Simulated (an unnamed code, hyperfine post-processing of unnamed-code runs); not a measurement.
# Reading the 7Li spectrum of LiFeP2O7

Calculated values: DFT, PBEsol+U, plane-wave PAW, default files (PAW set soft_2), collinear spin, scalar-relativistic (unnamed code), contact and point-dipole shifts scaled to 330 K with Θ = 0 K (a pure Curie law); spin-only moments, above the ordering temperature.

```cif
data_structure
_symmetry_space_group_name_H-M 'P 1'
_symmetry_Int_Tables_number 1
_cell_length_a 5.3009
_cell_length_b 5.3009
_cell_length_c 9.0775
_cell_angle_alpha 98.482
_cell_angle_beta 98.482
_cell_angle_gamma 103.733
_cell_volume 240.61
loop_
_atom_site_label
_atom_site_type_symbol
_atom_site_fract_x
_atom_site_fract_y
_atom_site_fract_z
_atom_site_occupancy
Fe1 Fe 0.68583 0.32849 0.49748 1
Fe2 Fe 0.32849 0.68583 0.99748 1
P3 P 0.78969 0.78440 0.79705 1
P4 P 0.20848 0.22684 0.70040 1
P5 P 0.22684 0.20848 0.20040 1
P6 P 0.78440 0.78969 0.29705 1
O7 O 0.39149 0.06366 0.10949 1
O8 O 0.61136 0.89991 0.89098 1
O9 O 0.37034 0.37945 0.85654 1
O10 O 0.65702 0.97061 0.39092 1
O11 O 0.02153 0.96609 0.24023 1
O12 O 0.60455 0.62738 0.14812 1
O13 O 0.89991 0.61136 0.39098 1
O14 O 0.06366 0.39149 0.60949 1
O15 O 0.08206 0.36746 0.10815 1
O16 O 0.36746 0.08206 0.60815 1
O17 O 0.62738 0.60455 0.64812 1
O18 O 0.97061 0.65702 0.89092 1
O19 O 0.96609 0.02153 0.74023 1
O20 O 0.37945 0.37034 0.35654 1
Li21 Li 0.28286 0.68049 0.51064 1
Li22 Li 0.68049 0.28286 0.01064 1
```

7Li MAS at 4.7 T (77.8 MHz), 40 kHz, 330 K; contact and dipolar shift alone, no orbital or quadrupolar part; lines under 1.5 % of the strongest are left out. NMR lines, with heights relative to the strongest:

```tsv
position (ppm)	intensity
-1310.9	2.4
-796.6	14
-282.3	36
231.9	100
746.2	52
1260.5	8.3
```

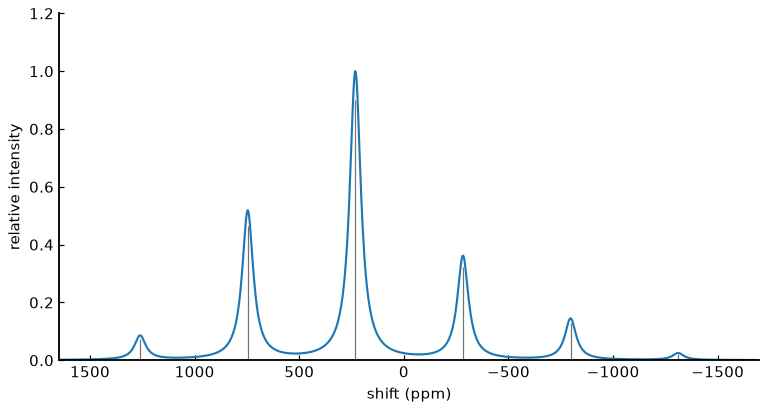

The NMR spectrum, broadened with Lorentzians of width 64 ppm; bars mark the lines.

Q: Find the isotropic shifts among the lines and assign them to the Li sites.

Sidebands are spaced by 514 ppm (the spinning rate over the resonance of 77.8 MHz). An isotropic line need not be the tallest: it is the area-weighted centre of its own family of sidebands, and the one that stays put when the rate is changed. Isotropic shifts: 232 ppm for atom 21 and the 1 atom equivalent to it (3 Fe through links of 97 to 104° (5) and 110° (1)), reduced anisotropy -1104 ppm.

Cost of the run (unnamed code, SCF and fields at the nuclei, PBEsol+U, spin-polarised, LiFeP2O7, 22 atoms, k-mesh 4×4×3, cutoff 420 eV): 30 s of wall time on 8 threads of Arm Neoverse V1, shared host.

[Logs are printed without paths, hosts, clocks, repeated set-up lines and the standing remarks that a program may print on its own settings, such as how far it seeks lower states.]

[Hosts, paths, dates, database ids (printed as entryN), source tags and the programs' standing remarks are cut or masked in the printed files.]
